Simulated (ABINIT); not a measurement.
# PbI2 (P-3m1): a self-consistent loop beyond G0W0, cycle by cycle, part 4 of 4

Wanted: G0W0 and self-consistent gaps of PbI2 (P-3m1), with the cost of the cycles.

ABINIT 10.8.3; PBE and many-body steps on it, plane waves. Known limits of the many-body steps: not at the basis limit; no spin-orbit coupling; coarse k mesh.

So far. Step 20 (Self-consistent COHSEX, cycle 6): Against the cycle before, the gap moves by −0.025 eV.

## 22. Screening, 3×3×2 mesh, 130 bands, screening to 108.8 eV

This step: RPA screening on PBE from quasiparticle energies and orbitals, plane waves, norm-conserving pseudopotentials.

run.abi reads:

```
acell 3*1.0 Angstrom
rprim 
  4.554999999978 0.000000000005 0.000000000000
  -2.277499999993 3.944745714217 0.000000000000
  0.000000000000 0.000000000000 6.977000000000
ntypat 2
znucl 82 53
natom 3
typat 1 2 2
xred 
  0.000000000000 0.000000000000 0.000000000000
  0.333333333333 0.666666666667 0.265000000000
  0.666666666667 0.333333333333 0.735000000000
pp_dirpath "pseudos"
pseudos "Pb.upf, I.upf"
ecut 34
ngkpt 3 3 2
nshiftk 1
shiftk 0 0 0
kptopt 1
chksymbreak 0
istwfk *1
occopt 1
irdwfk 1
optdriver 3
nband 130
ecuteps 4
inclvkb 2
awtr 1
symchi 1
gwcalctyp 27
nfreqre 1
nfreqim 0
irdqps 1
nqptdm 5
qptdm 
  0.3333333333 0.0000000000 0.0000000000
  0.3333333333 0.3333333333 0.0000000000
  0.0000000000 0.0000000000 0.5000000000
  0.3333333333 0.0000000000 0.5000000000
  0.3333333333 0.3333333333 0.5000000000
indata_prefix "in"
outdata_prefix "out"
tmpdata_prefix "tmp"
```

mrgscr.stdin reads:

```
2
merged
q0_SCR
out_SCR
1
```

On the command line:

```sh
$ OMP_NUM_THREADS=1 mpirun -n 4 abinit run.abi > log; mrgscr < mrgscr.stdin
```

Numbers of over 12 decimals in the logs are rounded to 6 here.

The log of the run:

```text
.Version 10.8.3 of ABINIT. v10.8.2 released Aug 2026.

 Symmetries : space group P-3 m 1 (#164); Bravais hP (primitive hexag.)
[... echo of the input left out ...]
== DATASET  1 ==================================================================
-   mpi_nproc: 4, omp_nthreads: 1 (-1 if OMP is not activated)

--- !DatasetInfo
iteration_state: {dtset: 1, }
dimensions: {natom: 3, nkpt: 6, mband: 130, nsppol: 1, nspinor: 1, nspden: 1, mpw: 8051, }
cutoff_energies: {ecut:  34.0, pawecutdg:  -1.0, }
[...]
q-point number  1        q = ( 0.333333, 0.000000, 0.000000) [r.l.u.]
--------------------------------------------------------------------------------
[... chi0 elements left out ...]
  Average fulfillment of the sum rule on Im[epsilon] for q-point    2 :     61.96  [%]

--------------------------------------------------------------------------------
  q-point number  2        q = ( 0.333333, 0.333333, 0.000000) [r.l.u.]
--------------------------------------------------------------------------------
[... chi0 elements left out ...]
  Average fulfillment of the sum rule on Im[epsilon] for q-point    3 :     58.47  [%]

 [... 3 further q-points ...]
```

It took 54 s on 4 MPI ranks of Intel Xeon Platinum 8259CL at 2.50GHz (Skylake/Cascade Lake), shared host; peak memory 1.3 GiB.

This step gave:

```yaml
plasma_frequency: 28.14 eV
plane_waves_in_the_screening_matrix: 311
```

This screening reads the quasiparticle levels of the cycle before.

## 23. Self-consistent COHSEX, cycle 7

This step: self-consistent COHSEX on PBE, plane waves, norm-conserving pseudopotentials.

Edit run.abi of step 22 so:

```diff
@@ -24,14 +24,10 @@
 irdwfk 1
-optdriver 3
+optdriver 4
 nband 130
-ecuteps 4
-inclvkb 2
-awtr 1
-symchi 1
 gwcalctyp 27
-nfreqre 1
-nfreqim 0
-irdqps 1
-nqptdm 5
-qptdm 
+ecutsigx 34
+symsigma 0
+nkptgw 6
+kptgw 
+  0.0000000000 0.0000000000 0.0000000000
   0.3333333333 0.0000000000 0.0000000000
@@ -41,2 +37,13 @@
   0.3333333333 0.3333333333 0.5000000000
+bdgw 
+  30 42
+  30 42
+  30 42
+  30 42
+  30 42
+  30 42
+ecuteps 4
+irdscr 1
+irdqps 1
+rhoqpmix 0.3
 indata_prefix "in"
```

On the command line:

```sh
$ OMP_NUM_THREADS=1 mpirun -n 4 abinit run.abi > log
```

The log of the run:

```text
.Version 10.8.3 of ABINIT. v10.8.2 released Aug 2026.

 Symmetries : space group P-3 m 1 (#164); Bravais hP (primitive hexag.)
[... echo of the input left out ...]
== DATASET  1 ==================================================================
-   mpi_nproc: 4, omp_nthreads: 1 (-1 if OMP is not activated)

--- !DatasetInfo
iteration_state: {dtset: 1, }
dimensions: {natom: 3, nkpt: 6, mband: 130, nsppol: 1, nspinor: 1, nspden: 1, mpw: 8051, }
cutoff_energies: {ecut:  34.0, pawecutdg:  -1.0, }
[...]
.  kptgw no:  4; Maximum DeltaE = (  -0.001   0.000) for band index: 11
.  kptgw no:  5; Maximum DeltaE = (  -0.005   0.000) for band index:  1
.  kptgw no:  6; Maximum DeltaE = (  -0.006  -0.000) for band index:  1

== END DATASET(S) ==============================================================
================================================================================

 -outvars: echo values of variables after computation  --------
           etotal      0.0000000000E+00
            nband         130
             nkpt           6
          spgroup         164
 [... the other variables as echoed above ...]

 Calculation completed.
```

The job ended after 87 s (4 MPI ranks; peak memory 1.9 GiB; 5.7 min of CPU time).

Numbers from this step:

```
quasiparticle gap on the mesh                         : 3.925 eV
gap of the density functional on the mesh             : 2.234 eV
k of the valence top                                  : 0, 0, 0.5
k of the conduction bottom                            : 0, 0, 0.5
least direct quasiparticle gap on the computed points : 3.925 eV
```

Against the cycle before, the gap moves by −0.009 eV.

## 24. Side by side

Times are wall times on 4 MPI ranks of Intel Xeon Platinum 8259CL at 2.50GHz (Skylake/Cascade Lake), shared host, good to a factor of about two. A run's time includes the screening step that it read.

```
                            run   mesh  bands  screening cutoff (eV)  DFT gap (eV)  gap on the mesh (eV)  direct (eV)  ε∞ used     time
                           G0W0  3×3×2    130                  108.8         2.234                 2.996        2.996     6.08    2 min
self-consistent COHSEX, cycle 1  3×3×2    130                  108.8         2.234                 3.643        3.643     6.08  2.9 min
self-consistent COHSEX, cycle 2  3×3×2    130                  108.8         2.234                 4.006        4.006     4.88    3 min
self-consistent COHSEX, cycle 3  3×3×2    130                  108.8         2.234                 4.048        4.048     4.70  2.8 min
self-consistent COHSEX, cycle 4  3×3×2    130                  108.8         2.234                 4.005        4.005     4.68  2.9 min
self-consistent COHSEX, cycle 5  3×3×2    130                  108.8         2.234                 3.959        3.959     4.70  2.9 min
self-consistent COHSEX, cycle 6  3×3×2    130                  108.8         2.234                 3.934        3.934     4.72  2.9 min
self-consistent COHSEX, cycle 7  3×3×2    130                  108.8         2.234                 3.925        3.925     4.73  3.1 min
```

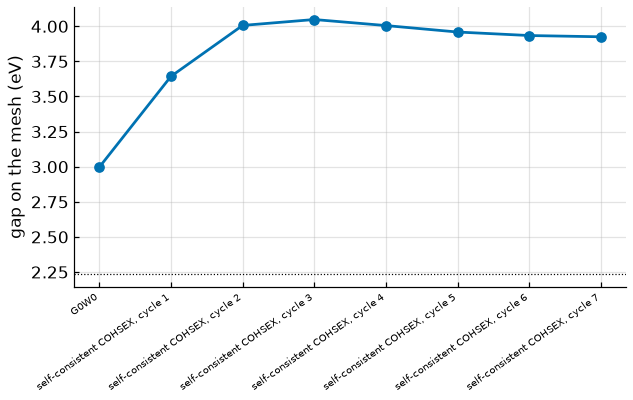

The gap through the cycles; the dotted line is the starting gap.

## 25. Summary of results

| Quantity | Value |
| --- | --- |
| G0W0 | 2.996 eV |
| self-consistent COHSEX, cycle 1 | 3.643 eV |
| self-consistent COHSEX, cycle 2 | 4.006 eV |
| self-consistent COHSEX, cycle 3 | 4.048 eV |
| self-consistent COHSEX, cycle 4 | 4.005 eV |
| self-consistent COHSEX, cycle 5 | 3.959 eV |
| self-consistent COHSEX, cycle 6 | 3.934 eV |
| self-consistent COHSEX, cycle 7 | 3.925 eV |
| known limits | not at the basis limit; no spin-orbit coupling; coarse k mesh |

Only the bands that the input lists are updated; the others, empty or deep, keep the functional's energies or take a rigid shift. Self-consistent COHSEX ends at 3.92 eV, +0.93 eV from G0W0, after 7 cycles that took 19 min beside the first screening; the last moved the gap by 0.009 eV. Bands and cutoff are finite, so the gap is not at the basis limit. The miss can reach some tenths of an eV and take either sign; the mesh is an error of its own. The 3×3×2 mesh is coarse for this cell, which bears on the long-range parts of exchange and screening. Where an edge is built on 6p states of lead, bismuth or thallium, scalar-relativistic gaps usually stand too wide, by a few tenths to over one eV. In the updated screening the q = 0 part is built from Kohn-Sham bands under a rigid shift, the other q from the quasiparticle levels. The many-body steps are scalar-relativistic: spin-orbit coupling is not in them.

[Paths, hosts, dates, memory and timing lines, banners, echoed tables and standing remarks are left out of the program output.]

[Logs are printed without paths, hosts, clocks, repeated set-up lines and the standing remarks that a program may print on its own settings, such as how far it seeks lower states.]

[Runs of the session that timed out or met a known fault of the program may be left out.]

[Hosts, paths, dates, database ids (printed as entryN), source tags and the programs' standing remarks are cut or masked in the printed files.]

[G0W0 gaps are taken among the corrected bands and points alone; a level outside them can change the order at an edge.]

[Where the unnamed code stands beside ABINIT at settings called matched, ABINIT's density can come from a denser mesh and the files from another edition; pairs whose starting gaps differed by over 0.03 eV were left out, so agreement reads better than it is.]
